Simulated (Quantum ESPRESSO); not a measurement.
# The crystal structure of Mn₃Si

Mn₃Si, cubic, space group Fm3̄m (No. 225), with a = 5.578 Å. The picture shows the structure after relaxing cell and atoms with vdW-DF in Quantum ESPRESSO.

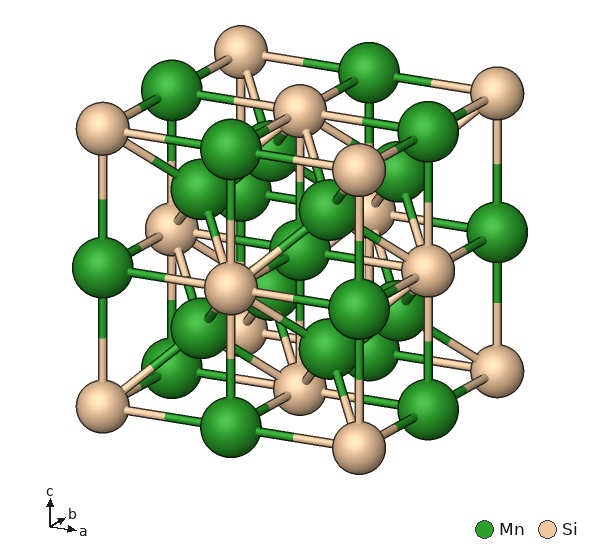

The picture shows more atoms than one cell owns: a corner is shared by eight cells, an edge by four and a face by two. That gives:

| element | place | drawn | share of each | atoms |
| --- | --- | --- | --- | --- |
| Mn | on an edge | 12 | 1/4 | 3 |
| Mn | inside | 9 | 1 | 9 |
| Si | at a corner | 8 | 1/8 | 1 |
| Si | on a face | 6 | 1/2 | 3 |

So the cell holds 12 Mn and 4 Si, which is four formula units of Mn₃Si.

Its volume is 173.59 Å³ and the atoms in it weigh 771.60 u, so the density is 771.60 × 1.6605 / 173.59 = 7.38 g/cm³.

The run (Quantum ESPRESSO's pw.x, cell relaxation, vdW-DF-cx, spin-polarised, Mn3Si, 4 atoms, k-mesh 10×10×10, cutoff 1306.1 eV) took 4 min on 8 MPI ranks of Arm Neoverse V2, shared host.

[This study's Quantum ESPRESSO runs used version 7.5.]
